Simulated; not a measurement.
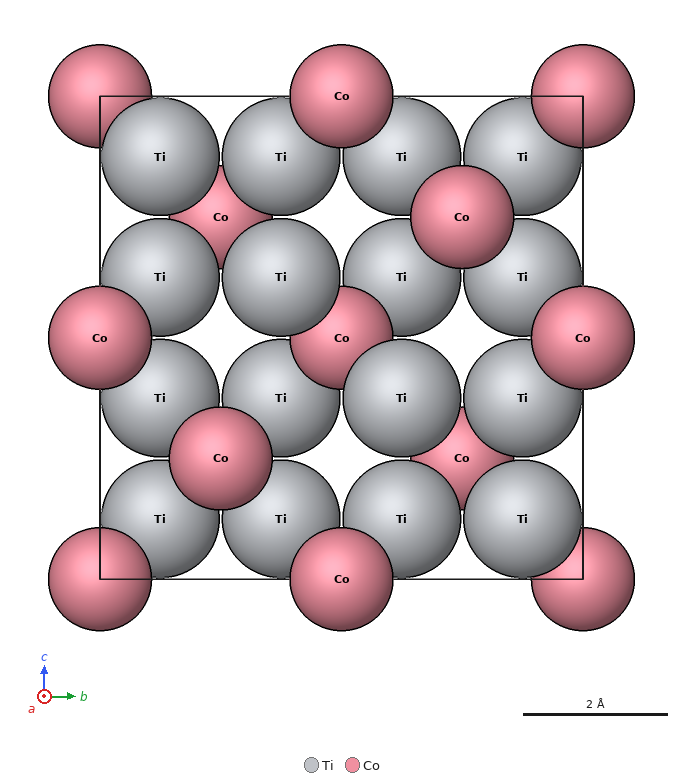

The input geometry (spheres-only view of the cell 4 times as large as that of the calculation, set on its symmetry axes, along the a axis). An atom can appear more than once, as a periodic image.

## Run report: Ti$_{2}$Co, single-point calculation

Ti$_{2}$Co (Fd-3m, 6 atoms in the cell), computed with DFT PBEsol, scalar-relativistic, plane waves, PAW, spin-polarised.

The structure derives from an entry of the Crystallography Open Database. Figures and captions count atoms from 1; the log counts them from 0 in places.

### Output
```
Engine: dft, x86_64-unknown-linux-gnu
Pseudopotentials: kind: paw
Pseudopotential: Ti, paw, valence charge 12, recommended cutoff 420 eV (normal), Ti.paw
Pseudopotential: Co, paw, valence charge 17, recommended cutoff 420 eV (normal), Co.paw
Functional definition: PBEsol
  exchange = pbesol_x
  correlation = pbesol_c
Crystal: 6 atoms, lattice volume = 76.205 Å³
Basis set: ecut = 420 eV, 1459 PW (Γ), exchange–correlation on 64×64×64 points (8 copies of the dense FFT grid, shifted against one another)
Bands: 53, of which v1, the nominal top of the filled ones, is band 41 counted from 1 (40 counted from 0)
Symmetry: 48 space group operations
Space group: Fd-3m (ITA 227), of the structure as read, at distance tolerance 4.2e-5 Å
Magnetic group: BNS 227.128 (UNI 1630), of the structure as read, at distance tolerance 4.2e-5 Å
k-points: 16 of 216
Non-local potential: Ti, projectors of the file, l = 0: 3, l = 1: 2, l = 2: 3, l = 3: 1
Non-local potential: Co, projectors of the file, l = 0: 3, l = 1: 2, l = 2: 3, l = 3: 1
PAW form: soft (Blöchl's): semilocal exchange-correlation on the pseudo side does not see the compensation charge
PAW frozen core: Ti, regenerated for the run's functional, and the local potential with it (the file was generated under x = pbe(κ = 0.804, μ = 0.2195149727645171), c = pbe(β = 0.06672455060314922))
PAW frozen core: Co, regenerated for the run's functional, and the local potential with it (the file was generated under x = pbe(κ = 0.804, μ = 0.2195149727645171), c = pbe(β = 0.06672455060314922))
PAW one-centre angular grid: Ti, 590 points (default); XC on 64 Gauss nodes
PAW one-centre angular grid: Co, 590 points (default); XC on 64 Gauss nodes
Initial density: superposition of atomic densities (chi_scale 0.1, normalization cell)
Starting moments: Σ|m| = 6 μB on 2 of 6 sites
Initial wavefunctions: pseudopotential atomic-orbital guess
Functional: x = pbesol(κ = 0.804, μ = 0.12345679012345678), c = pbesol(β = 0.046)
SCF iter   1: F=—  HF=-20081.965144 eV  |F-HF|=—  |Δ(HF+E_count)|=         —  Δρ=1.47e-1 (↑1.47e-1 ↓3.82e-2)  dr2=2.45e1  dr2_m=2.52e0  M=3.482 μB ∫|m|=4.677 μB  β_m=0.30  ethr=3.10e-3  ⟨swp⟩=4.3  Hψ=5224  notcnv=0
Mixer restart at iter 1: flushing history
preconditioner: auto → Kerker (q_TF=auto, 2.762 Å⁻¹)  [metal: Δε(μ)=0.036 eV  Ē_g=4.236 eV  σ=0.100 eV  W_gap=0.20  n_scr=26 (ndim 8)  ℏωp=24.8 eV  f_vac=0.000  D(μ)=3.38/eV (n_scr^D=26)]
spin=Collinear: Kerker preconditioning applied to the charge; magnetization (m = ρ↑ − ρ↓) channel mixes plain (no charge-response kernel on spin).
SCF iter   2: F=—  HF=-20077.998099 eV  |F-HF|=—  |Δ(HF+E_count)|=    3.97e0  Δρ=6.18e-2 (↑6.18e-2 ↓5.47e-2)  dr2=2.52e0  dr2_m=2.06e0  M=3.084 μB ∫|m|=4.216 μB  β_m=0.37  ethr=3.10e-3  ⟨swp⟩=2.8  Hψ=3641  notcnv=0  defer=146
SCF iter   3: F=—  HF=-20077.751862 eV  |F-HF|=—  |Δ(HF+E_count)|=   2.46e-1  Δρ=5.53e-2 (↑4.93e-2 ↓5.53e-2)  dr2=6.76e-1  dr2_m=1.78e0  M=2.578 μB ∫|m|=3.710 μB  β_m=0.20  ethr=3.07e-3  ⟨swp⟩=2.5  Hψ=2423  notcnv=0  defer=140
SCF iter   4: F=—  HF=-20077.936182 eV  |F-HF|=—  |Δ(HF+E_count)|=   1.84e-1  Δρ=6.58e-2 (↑3.88e-2 ↓6.58e-2)  dr2=5.61e-1  dr2_m=1.83e0  M=2.032 μB ∫|m|=3.137 μB  β_m=0.84  ethr=8.24e-4  ⟨swp⟩=2.0  Hψ=1907  notcnv=0  defer=140
SCF iter   5: F=-20071.200144 eV  HF=-20079.881080 eV  |F-HF|=8.68e0  |Δ(HF+E_count)|=    1.94e0  Δρ=8.74e-2 (↑8.74e-2 ↓4.23e-2)  dr2=8.59e0  dr2_m=3.84e-1  M=1.994 μB ∫|m|=2.976 μB  β_m=0.17  ethr=6.84e-4  ⟨swp⟩=3.6  Hψ=3961  notcnv=0  defer=136
SCF iter   6: F=-20078.585827 eV  HF=-20078.608498 eV  |F-HF|=2.27e-2  |Δ(HF+E_count)|=    1.27e0  Δρ=2.46e-2 (↑2.46e-2 ↓2.13e-2)  dr2=1.81e-2  dr2_m=3.63e-1  M=1.348 μB ∫|m|=2.101 μB  β_m=0.56  ethr=6.84e-4  ⟨swp⟩=2.7  Hψ=3641  notcnv=0  defer=140
SCF iter   7: F=-20078.575523 eV  HF=-20078.598713 eV  |F-HF|=2.32e-2  |Δ(HF+E_count)|=   9.79e-3  Δρ=9.56e-3 (↑9.56e-3 ↓1.47e-3)  dr2=4.68e-2  dr2_m=1.45e-2  M=1.278 μB ∫|m|=1.749 μB  β_m=0.78  ethr=2.21e-5  ⟨swp⟩=2.5  Hψ=2966  notcnv=0  defer=138
SCF iter   8: F=-20078.555956 eV  HF=-20078.597385 eV  |F-HF|=4.14e-2  |Δ(HF+E_count)|=   1.33e-3  Δρ=6.77e-3 (↑3.80e-3 ↓6.77e-3)  dr2=6.43e-2  dr2_m=2.69e-3  M=1.268 μB ∫|m|=1.611 μB  β_m=0.89  ethr=2.21e-5  ⟨swp⟩=1.6  Hψ=2097  notcnv=0  defer=138
SCF iter   9: F=-20078.601642 eV  HF=-20078.601495 eV  |F-HF|=1.47e-4  |Δ(HF+E_count)|=   4.11e-3  Δρ=6.23e-4 (↑4.91e-4 ↓6.23e-4)  dr2=4.91e-5  dr2_m=1.92e-4  M=1.283 μB ∫|m|=1.595 μB  β_m=0.95  ethr=2.21e-5  ⟨swp⟩=2.0  Hψ=2978  notcnv=0  defer=138
SCF iter  10: F=-20078.601764 eV  HF=-20078.601798 eV  |F-HF|=3.44e-5  |Δ(HF+E_count)|=   3.03e-4  Δρ=6.56e-4 (↑4.07e-4 ↓6.56e-4)  dr2=5.16e-5  dr2_m=1.86e-4  M=1.304 μB ∫|m|=1.597 μB  β_m=0.97  ethr=5.98e-8  ⟨swp⟩=2.0  Hψ=3132  notcnv=0  defer=138
SCF iter  11: F=-20078.601855 eV  HF=-20078.601868 eV  |F-HF|=1.38e-5  |Δ(HF+E_count)|=   7.00e-5  Δρ=2.84e-4 (↑2.84e-4 ↓1.50e-4)  dr2=1.64e-5  dr2_m=2.81e-5  M=1.314 μB ∫|m|=1.587 μB  β_m=0.93  ethr=5.98e-8  ⟨swp⟩=2.0  Hψ=3026  notcnv=0  defer=138
SCF iter  12: F=-20078.601861 eV  HF=-20078.601865 eV  |F-HF|=4.01e-6  |Δ(HF+E_count)|=   3.42e-6  Δρ=7.78e-5 (↑3.12e-5 ↓7.78e-5)  dr2=7.09e-6  dr2_m=7.64e-7  M=1.315 μB ∫|m|=1.584 μB  β_m=0.96  ethr=2.00e-8  ⟨swp⟩=2.0  Hψ=2639  notcnv=0  defer=138
SCF iter  13: F=-20078.601865 eV  HF=-20078.601865 eV  |F-HF|=3.65e-8  |Δ(HF+E_count)|=   5.68e-7  Δρ=2.42e-5 (↑2.42e-5 ↓2.13e-5)  dr2=1.70e-8  dr2_m=3.55e-7  M=1.316 μB ∫|m|=1.584 μB  β_m=0.97  ethr=8.64e-9  ⟨swp⟩=2.0  Hψ=2143  notcnv=0  defer=138
SCF iter  14: F=-20078.601865 eV  HF=-20078.601865 eV  |F-HF|=2.25e-8  |Δ(HF+E_count)|=   2.99e-8  Δρ=5.66e-6 (↑1.48e-6 ↓5.66e-6)  dr2=3.56e-8  dr2_m=3.71e-9  M=1.316 μB ∫|m|=1.584 μB  β_m=0.96  ethr=2.07e-11  ⟨swp⟩=2.5  Hψ=2894  notcnv=0  defer=138
SCF iter  15: F=-20078.601865 eV  HF=-20078.601865 eV  |F-HF|=4.40e-8  |Δ(HF+E_count)|=   6.59e-9  Δρ=4.99e-6 (↑2.66e-6 ↓4.99e-6)  dr2=4.79e-8  dr2_m=9.62e-10  M=1.316 μB ∫|m|=1.584 μB  ethr=2.07e-11  ⟨swp⟩=7.8  Hψ=5533  notcnv=0
SCF 1 converged in 15 iterations: F = -20078.601865 eV  dr2 = 4.79e-8
  greatest PAW one-centre occupation: 1.000 electrons in one spin orbital (limit 2), on the Co atom at site 5 (counted from 0), in its partial waves of l = 0
```

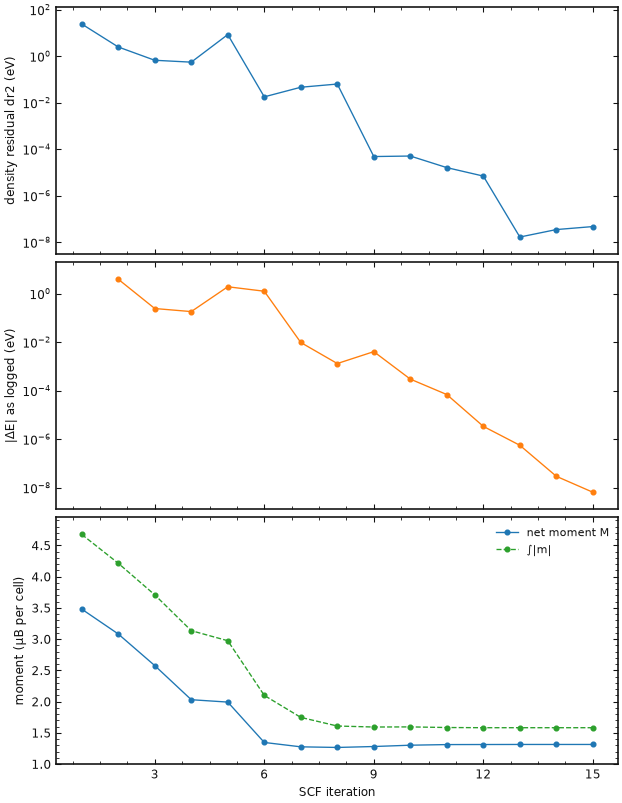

Convergence of the self-consistent field: density residual dr2, size of the energy change and magnetic moment against the SCF iteration. The residual falls unevenly and jumps up by a factor of two or more 3 times on the way down. The net moment goes from 3.5 to 1.3 μB per cell.

```
at 1 of the mixer's solves, the last at iteration 4, it left a direction of its history that read negative out of its fit and stepped the other way along it
SCF converged after 15 iterations
Magnetization: 1.3159 μB (41.6579 up, 40.3421 down)
Absolute magnetization: 1.5954 μB (∫|ρ↑−ρ↓|, with the PAW one-centre terms)
Spin contamination: 0.0707 ħ² per cell (⟨S²⟩ above its minimum at these occupations)
Per-site moments (μB) at R_I (Å): [(0.047845356104084524, 0.981508406460752), (0.04784535610408443, 0.981508406460752), (0.04784535610408451, 0.981508406460752), (0.047845356104084545, 0.981508406460752), (0.5905535903703777, 1.1509206245156731), (0.5905535903703775, 1.1509206245156731)]
Free energy (F): -20078.601865 eV
Harris-Foulkes:  -20078.601865 eV  (|F-HF|=4.40e-8)
Internal energy: -20078.554184 eV  (E = F + TS)
E sigma→0 (E₀):  -20078.578025 eV
Entropy (-TS):   -0.047681 eV (-7.947 meV/atom)
Fermi energy:    17.063566 eV
--- Per-component energies (eV) ---
  E_band       = -937.537046
  E_kinetic    = 2032.436711
  E_local      = -8945.358752  (includes V_loc(G=0)·N_el)
  E_nonlocal   = 952.936516
  E_hartree    = 3797.625876
  E_xc         = -711.535717
  E_vxc        = -907.447878  (∫ρ·V_xc dr)
  E_paw        = -7060.787162  (= ΣΔE_a)
  E_vpaw       = -1665.340863  (= ΣTr[D̂ρ^β])
  E_aug_tail   = 0.000560  (compensation charges beyond the density's cutoff)
  E_ewald      = -10144.806592
  E_core_change = 0.934376  (= ΣΔE_core)
  E_smearing   = -0.047681  (= −TS)
  E_closure    = 0.000000  (closes the sum)
  Σ components = -20078.601865   (vs F -20078.601865, Δ=0.00e0)
--- Forces (eV/Å), atoms counted from 1 ---
  atom   1  Ti     0.00000000    -0.00000000    -0.00000000
  atom   2  Ti     0.00000000     0.00000000    -0.00000000
  atom   3  Ti     0.00000000    -0.00000000    -0.00000000
  atom   4  Ti     0.00000000     0.00000000     0.00000000
  atom   5  Co     0.00000000    -0.00000000     0.00000000
  atom   6  Co     0.00000000     0.00000000    -0.00000000
  max |Σ_I F_I| component: 2.82e-18 eV/Å
--- Stress (GPa, compression-positive) ---
       16.315203       0.000000      -0.000000
        0.000000      16.315203      -0.000000
       -0.000000       0.000000      16.315203
  P = ⅓ Tr σ = 16.3152 GPa (163.152 kbar)
--- Band table (eV; the first three rows and the last of 32) ---
  k-point 0 ↑: bands = ["-77.4923", "-77.4884", "-40.8896", "-40.8896", "-40.8896", "-40.8739", "-40.8739", "-40.8739", "-38.9560", "-38.2268", "-38.2268", "-38.2268", "-17.1638", "-15.7057", "-15.7057", "-15.7057", "-15.2332", "-15.2332", "-14.1473", "-14.1473", "-14.1473", "-13.9110", "-13.9110", "-13.9110", "10.5043", "12.6966", "14.3563", "14.3563", "14.3563", "14.7246", "14.7246", "14.7246", "15.3084", "15.3084", "15.7317", "15.7317", "15.7317", "15.8421", "15.8421", "16.9446", "16.9446", "16.9446", "16.9798", "16.9798", "21.0886", "21.0886", "21.0886", "21.3634", "21.3634", "21.3634", "21.4445", "21.5969", "21.5969"]
  k-point 1 ↑: bands = ["-77.4922", "-77.4886", "-40.8900", "-40.8900", "-40.8895", "-40.8745", "-40.8735", "-40.8735", "-38.9217", "-38.2653", "-38.2271", "-38.2271", "-17.0416", "-15.6744", "-15.6499", "-15.6499", "-15.2038", "-15.2038", "-14.2260", "-14.2260", "-14.1471", "-14.1013", "-13.9315", "-13.9315", "10.8314", "12.9830", "14.3298", "14.4329", "14.4329", "14.4675", "14.8503", "14.8503", "15.3663", "15.3663", "15.7881", "15.7881", "15.8034", "15.9128", "15.9128", "16.9012", "16.9160", "16.9160", "17.1305", "17.1305", "20.1345", "20.4048", "20.4048", "20.9614", "21.0070", "21.0070", "21.0426", "21.3624", "21.3624"]
  k-point 2 ↑: bands = ["-77.4917", "-77.4891", "-40.8907", "-40.8907", "-40.8898", "-40.8752", "-40.8729", "-40.8729", "-38.8371", "-38.3580", "-38.2276", "-38.2276", "-16.7694", "-15.5456", "-15.5456", "-15.5321", "-15.0747", "-15.0747", "-14.5886", "-14.4668", "-14.4668", "-14.1467", "-13.9520", "-13.9520", "11.7296", "13.4520", "13.8027", "14.5847", "14.5847", "14.6323", "15.1119", "15.1119", "15.3417", "15.3417", "15.8319", "15.9603", "15.9603", "16.2279", "16.2279", "16.7539", "16.8029", "16.8029", "17.7187", "17.7187", "18.7328", "19.2167", "19.2167", "19.5719", "20.6120", "20.6120", "20.9530", "21.3201", "21.3201"]
  k-point 15 ↓: bands = ["-76.8050", "-76.8050", "-40.2239", "-40.2239", "-40.2122", "-40.2122", "-40.2008", "-40.2008", "-38.5529", "-38.5529", "-38.1814", "-38.1814", "-15.9307", "-15.9307", "-15.2169", "-15.2169", "-14.8761", "-14.8761", "-14.8250", "-14.8250", "-14.4439", "-14.4439", "-14.0505", "-14.0505", "13.5085", "13.5085", "14.5517", "14.5517", "15.4071", "15.4071", "15.5645", "15.5645", "15.9010", "15.9010", "15.9853", "15.9853", "16.4452", "16.4452", "16.9559", "16.9559", "17.0175", "17.0175", "18.0172", "18.0172", "18.5328", "18.5328", "18.9968", "18.9968", "19.7152", "19.7152", "20.0317", "20.0317", "21.2408"]
--- Löwdin populations: 6 sites ---
  site symbol       q [e]    m [muB]
     0     Ti     11.9709     0.0414
     1     Ti     11.9709     0.0414
     2     Ti     11.9709     0.0414
     3     Ti     11.9709     0.0414
     4     Co     16.6769     0.5934
     5     Co     16.6769     0.5934
  spilling = 0.009301 (of n_electrons = 82.000000)
```

### File populations.tsv
```
# site	symbol	l	j	q_up	q_dn
# orbitals = lowdin
# n_electrons = 82.000000
# spilling = 0.009301
0	Ti	0_3S	-	0.929464	0.928389
0	Ti	0_4S	-	0.422759	0.431626
0	Ti	1_3P	-	2.975335	2.975444
0	Ti	2_3D	-	1.678600	1.629262
1	Ti	0_3S	-	0.929464	0.928389
1	Ti	0_4S	-	0.422759	0.431626
1	Ti	1_3P	-	2.975335	2.975444
1	Ti	2_3D	-	1.678600	1.629262
2	Ti	0_3S	-	0.929464	0.928389
2	Ti	0_4S	-	0.422759	0.431626
2	Ti	1_3P	-	2.975335	2.975444
2	Ti	2_3D	-	1.678600	1.629262
3	Ti	0_3S	-	0.929464	0.928389
3	Ti	0_4S	-	0.422759	0.431626
3	Ti	1_3P	-	2.975335	2.975444
3	Ti	2_3D	-	1.678600	1.629262
4	Co	0_3S	-	0.992208	0.992351
4	Co	0_4S	-	0.416158	0.412833
4	Co	1_3P	-	2.998145	2.998232
4	Co	2_3D	-	4.228639	3.638339
5	Co	0_3S	-	0.992208	0.992351
5	Co	0_4S	-	0.416158	0.412833
5	Co	1_3P	-	2.998145	2.998232
5	Co	2_3D	-	4.228639	3.638339
```

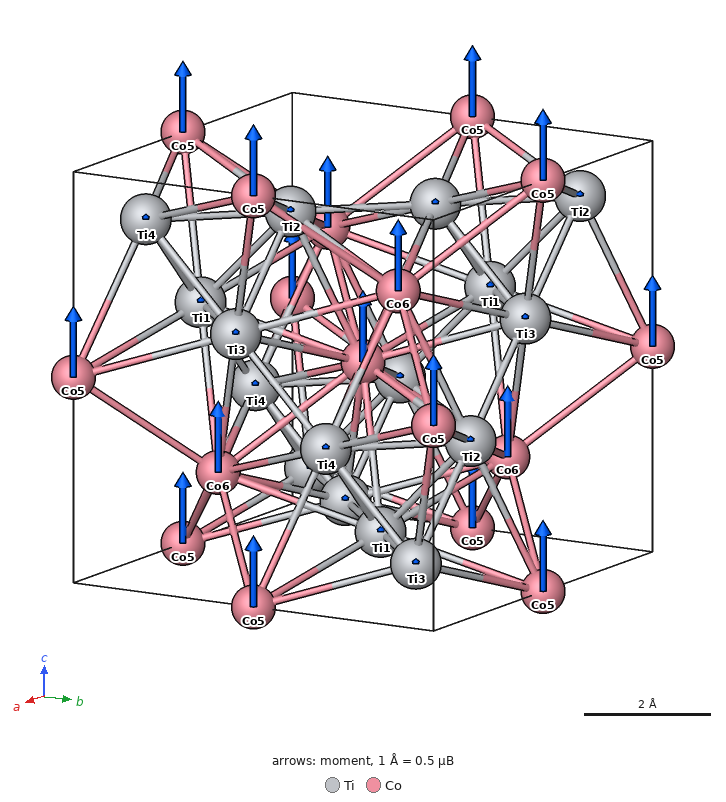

Magnetic moments of the sites as blue arrows (ball-and-stick view of the cell 4 times as large as that of the calculation, set on its symmetry axes, seen at an oblique angle; atoms are numbered from 1 in the order of the input); small moments hardly show. The run is collinear, so the axis drawn is arbitrary. Site moments: Co5, Co6 (0.59 μB). They are counted near the atoms and needn't add up to the moment of the cell.

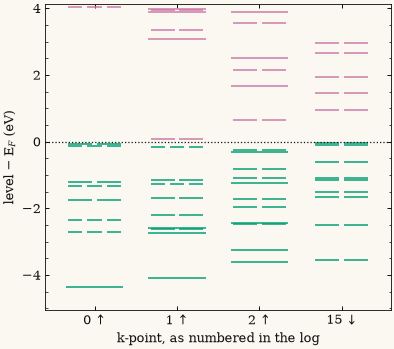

Kohn–Sham levels near the Fermi level (dotted) at the few k-points that the log prints; levels within 0.02 eV of each other stand side by side. The system is metallic on the full mesh.

The run was set up as follows.

### Input file
```yaml
crystal:
  lattice:
    - [0.0, 3.365, 3.365]
    - [3.365, 0.0, 3.365]
    - [3.365, 3.365, 0.0]
  atoms:
    - { symbol: Ti, position: [0.125, 0.125, 0.125] }
    - { symbol: Ti, position: [0.625, 0.125, 0.125] }
    - { symbol: Ti, position: [0.125, 0.125, 0.625] }
    - { symbol: Ti, position: [0.125, 0.625, 0.125] }
    - { symbol: Co, position: [0.5, 0.5, 0.5], spin: 3.0 }
    - { symbol: Co, position: [0.75, 0.75, 0.75], spin: 3.0 }
basis:
  ecutwfc: 420
kpoints:
  mp_grid: { grid: [6, 6, 6] }
hamiltonian:
  xc: pbesol
scf:
  occupations: { method: gaussian, width: 0.1 }
output:
  forces: true
  stress: true
  eigenvalues: true
  populations: true
magnetization:
  spin_polarized: true
```

Run as:
```bash
dft run input.yaml --threads 1 --pin off --max-ram 2560MiB --backend cpu --events-out ev --progress --plain --runs-dir out
```

### Key numbers

- outcome: converged
- space group (tolerance 0.01 Å): Fd-3m (227)
- electrons treated: 82
- free energy: −20078.6019 eV
- Fermi energy: 17.064 eV
- gap on the k-point mesh: none (metallic)
- net moment of the cell: 1.32 μB
- integrated absolute moment: 1.60 μB
- pressure: 16.32 GPa
- largest force (length of the vector): under 0.001 eV/Å
- hardware: 1 thread of Intel Xeon @ 2.50GHz (Skylake/Cascade Lake), 189 GiB of memory available, shared host
- wall time: 32 s
- peak memory: 0.48 GiB

### Remarks

The cell is under a pressure of 16.3 GPa at this level, so it is not at its equilibrium volume.
